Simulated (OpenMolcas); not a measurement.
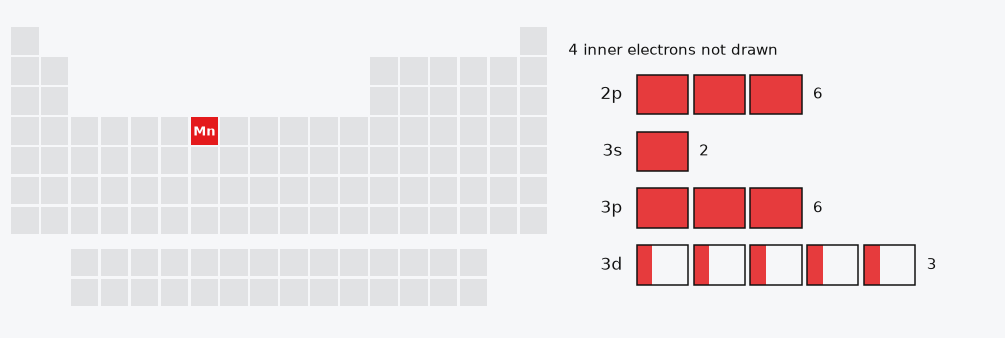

*Left, the place of manganese in the periodic table; right, the outer shells of the leading configuration of the lowest level: a box for each of the 2l + 1 orbitals, shaded by the share of the shell that is filled, with the electron count at the right.*

**Run report: Mn⁴⁺, multiconfigurational calculation (part 1 of 2)**

Mn⁴⁺, among 5 point charges of −1.5 e at 1.82 Å, square pyramid (C4v), axial distortion 0.99, whose field is part of the energies. Computed at this level: state-averaged CASSCF, active space 3 electrons in the shell 3d, basis ANO-RCC-VDZP, DKH2 scalar Hamiltonian, spin-orbit coupling by RASSI with atomic mean-field integrals (OpenMolcas).

Output (extracts):
```
--- SEWARD ---
Basis set label: MN.ANO-RCC...5S4P2D1F.

      Electronic valence basis set:
      ------------------
      Associated Effective Charge  25.000000 au
      Associated Actual Charge     25.000000 au
      Nuclear Model: Point charge

      Shell  nPrim  nBasis  Cartesian Spherical Contaminant
         s      21       5        X
         p      15       4        X
         d      10       2                 X
         f       6       1                 X
                  Relativistic Douglas-Kroll-Hess integrals:
                    - DKH order of Hamiltonian: 2
                    - DKH order of Properties : 0
                  Atomic mean-field integrals
--- RASSCF ---
Wave function specifications:
      -----------------------------

      Number of closed shell electrons          18
      Number of electrons in active shells       3
      Max number of holes in RAS1 space          0
      Max nr of electrons in RAS3 space          0
      Number of inactive orbitals                9
      Number of active orbitals                  5
      Number of secondary orbitals              20
      Spin quantum number                      1.5
      State symmetry                             1
Orbital specifications:
      -----------------------

      Symmetry species                           1
                                                 a
      Frozen orbitals                            0
      Inactive orbitals                          9
      Active orbitals                            5
      RAS1 orbitals                              0
      RAS2 orbitals                              5
      RAS3 orbitals                              0
      Secondary orbitals                        20
      Deleted orbitals                           0
      Number of basis functions                 34
      Number of CSFs                            10
      Number of root(s) required                10
      Iter CI   SX   CI       RASSCF       Energy    max ROT     max BLB   max BLB  Level Ln srch  Step   QN
          iter iter root      energy       change     param      element    value   shift minimum  type update
 Nr of preliminary CI iterations:   1
      Total energies have been shifted. Add                -1000.00 au
        1   1    8    0  -161.86090991    0.00E+00  -2.43E-01*   7  20 1 -5.99E-01*  0.00   0.00    SX    NO
        2   1    8    0  -162.26082413   -4.00E-01* -4.30E-02    9  22 1  2.11E-01*  0.00   0.00    SX    NO
        3   1    7    0  -162.27366260   -1.28E-02* -3.64E-02    7  20 1 -4.50E-02*  0.00   0.00    SX    NO
        4   1    7    0  -162.27569028   -2.03E-03*  3.06E-02    9  22 1  2.57E-02*  0.00   0.00    SX    NO
        5   1    7    0  -162.27610051   -4.10E-04*  1.19E-02    7  20 1 -1.26E-02*  0.00   0.59    LS   YES
        6   1    7    0  -162.27646878   -3.68E-04* -5.25E-03    9  22 1  2.47E-03*  0.00   1.04    QN   YES
        7   1    6    0  -162.27647760   -8.82E-06* -1.95E-03    7  20 1 -1.41E-03*  0.00   0.61    QN   YES
        8   1    5    0  -162.27648387   -6.27E-06* -1.77E-04   12  19 1  7.12E-05   0.00   1.00    QN   YES
        9   1    5    0  -162.27648388   -1.25E-08*  5.93E-05   12  19 1 -3.65E-05   0.00   0.67    QN   YES
       10   1    3    0  -162.27648389   -4.18E-09  -1.52E-06    9  12 1  4.28E-06   0.00   1.01    QN   YES
      Convergence after 10 iterations
       11   1    3    0  -162.27648389   -1.39E-11  -1.52E-06    9  12 1  1.50E-06   0.00   1.01    QN   YES
      Natural orbitals and occupation numbers for root  1
      sym 1:   1.000000   1.000000  -0.000000   1.000000   0.000000
      Natural orbitals and occupation numbers for root  2
      sym 1:   1.000000   0.117598   0.882402   0.882402   0.117598
      Natural orbitals and occupation numbers for root  3
      sym 1:   0.117598   0.117598   1.000000   0.882402   0.882402
::    RASSCF root number  1 Total energy:  -1162.31669397
::    RASSCF root number  2 Total energy:  -1162.31023368
::    RASSCF root number  3 Total energy:  -1162.31023368
::    RASSCF root number  4 Total energy:  -1162.30327806
::    RASSCF root number  5 Total energy:  -1162.29808510
::    RASSCF root number  6 Total energy:  -1162.29718026
::    RASSCF root number  7 Total energy:  -1162.29718026
::    RASSCF root number  8 Total energy:  -1162.22423040
::    RASSCF root number  9 Total energy:  -1162.20386174
::    RASSCF root number 10 Total energy:  -1162.20386174
--- RASSCF ---
Wave function specifications:
      -----------------------------

      Number of closed shell electrons          18
      Number of electrons in active shells       3
      Max number of holes in RAS1 space          0
      Max nr of electrons in RAS3 space          0
      Number of inactive orbitals                9
      Number of active orbitals                  5
      Number of secondary orbitals              20
      Spin quantum number                      0.5
      State symmetry                             1
Orbital specifications:
      -----------------------

      Symmetry species                           1
                                                 a
      Frozen orbitals                            0
      Inactive orbitals                          9
      Active orbitals                            5
      RAS1 orbitals                              0
      RAS2 orbitals                              5
      RAS3 orbitals                              0
      Secondary orbitals                        20
      Deleted orbitals                           0
      Number of basis functions                 34
      Number of CSFs                            40
      Number of root(s) required                40
      Iter CI   SX   CI       RASSCF       Energy    max ROT     max BLB   max BLB  Level Ln srch  Step   QN
          iter iter root      energy       change     param      element    value   shift minimum  type update
 Nr of preliminary CI iterations:   1
      Total energies have been shifted. Add                -1000.00 au
        1   1    7    0  -162.14331876    0.00E+00  -1.31E-02   12  25 1 -9.93E-03*  0.00   0.00    SX    NO
        2   1    7    0  -162.14398106   -6.62E-04*  6.07E-03    7  22 1 -1.23E-02*  0.00   0.00    SX    NO
        3   1    7    0  -162.14406831   -8.73E-05*  4.45E-03    7  22 1  5.14E-03*  0.00   0.00    SX    NO
        4   1    6    0  -162.14408990   -2.16E-05*  3.31E-03    7  22 1 -2.63E-03*  0.00   0.00    SX    NO
        5   1    6    0  -162.14409670   -6.81E-06*  1.51E-03    7  22 1  1.38E-03*  0.00   0.61    QN   YES
        6   1    6    0  -162.14410143   -4.72E-06*  1.16E-04    7  22 1  1.05E-04*  0.00   0.99    QN   YES
        7   1    5    0  -162.14410144   -1.53E-08*  4.04E-05    7  22 1 -6.04E-05   0.00   0.65    QN   YES
        8   1    3    0  -162.14410145   -6.06E-09   1.49E-06   12  19 1  6.43E-07   0.00   1.00    QN   YES
      Convergence after  8 iterations
        9   1    3    0  -162.14410145    4.55E-13   1.49E-06    7  22 1  2.80E-07   0.00   1.00    QN   YES
      Natural orbitals and occupation numbers for root  1
      sym 1:   0.878199   0.190693   0.393280   0.659628   0.878199
      Natural orbitals and occupation numbers for root  2
      sym 1:   1.018984   0.508913   0.200627   0.587668   0.683809
      Natural orbitals and occupation numbers for root  3
      sym 1:   1.018984   0.200627   0.508913   0.587668   0.683809
::    RASSCF root number  1 Total energy:  -1162.22001052
::    RASSCF root number  2 Total energy:  -1162.21822497
::    RASSCF root number  3 Total energy:  -1162.21822497
::    RASSCF root number  4 Total energy:  -1162.21610001
::    RASSCF root number  5 Total energy:  -1162.21260751
::    RASSCF root number  6 Total energy:  -1162.21184885
::    RASSCF root number  7 Total energy:  -1162.21160483
::    RASSCF root number  8 Total energy:  -1162.21094554
::    RASSCF root number  9 Total energy:  -1162.21094554
::    RASSCF root number 10 Total energy:  -1162.19616366
::    RASSCF root number 11 Total energy:  -1162.19616366
::    RASSCF root number 12 Total energy:  -1162.19615061
::    RASSCF root number 13 Total energy:  -1162.19293032
::    RASSCF root number 14 Total energy:  -1162.18841396
::    RASSCF root number 15 Total energy:  -1162.18666753
::    RASSCF root number 16 Total energy:  -1162.18666753
::    RASSCF root number 17 Total energy:  -1162.17867289
::    RASSCF root number 18 Total energy:  -1162.17867289
::    RASSCF root number 19 Total energy:  -1162.17735544
::    RASSCF root number 20 Total energy:  -1162.17701861
::    RASSCF root number 21 Total energy:  -1162.17395693
::    RASSCF root number 22 Total energy:  -1162.17310605
::    RASSCF root number 23 Total energy:  -1162.17012615
::    RASSCF root number 24 Total energy:  -1162.17012615
::    RASSCF root number 25 Total energy:  -1162.16733166
::    RASSCF root number 26 Total energy:  -1162.15722501
::    RASSCF root number 27 Total energy:  -1162.15722501
::    RASSCF root number 28 Total energy:  -1162.15380849
::    RASSCF root number 29 Total energy:  -1162.09309291
::    RASSCF root number 30 Total energy:  -1162.09198549
```

(Continued in part 2.) Outcome of the run: converged.

Time and hardware: the OpenMolcas run behind this took 20 s (wall time) on one thread of Intel Xeon Platinum 8259CL (Skylake/Cascade Lake). Launch command: `OMP_NUM_THREADS=1 MOLCAS_MEM=1689 MOLCAS_PROJECT=a pymolcas a.inp > a.log`. The host was shared with other jobs.
